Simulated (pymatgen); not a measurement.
# Two forms of CdSe told apart by their powder lines

CdSe is shown here in two structures: cubic Fm3̄m with a = 5.748 Å, and cubic F4̄3m with a = 6.141 Å; both cells were computed by DFT. Both are simulations from the crystal structure: X-rays of 1.2398 Å, from 0° to 75°, kinematic theory, B factors of 0.7 to 0.8 Å². Lines under 1 % of the strongest are left out.

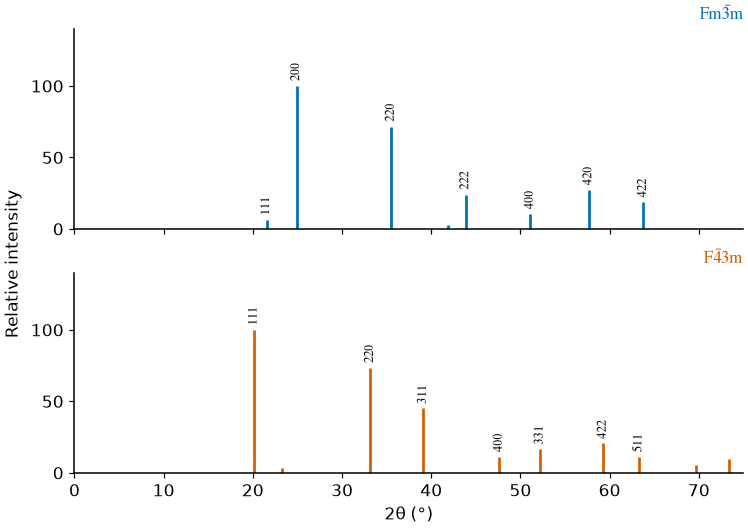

A line at 24.91° (100 %) points to Fm3̄m: F4̄3m has none within 0.6° of it. A line at 20.14° (100 %) points to F4̄3m: Fm3̄m has none within 0.6° of it. The Fm3̄m form takes 23.7 Å³ an atom, the F4̄3m form 28.9 Å³. The simulation doesn't tell which of the two is stable.

Measured cost of the runs behind these results (pymatgen, X-ray powder pattern, CdSe): 2 runs, 1.2 to 1.6 s each, on 1 thread of Intel Xeon 6975P-C (Granite Rapids), shared host.
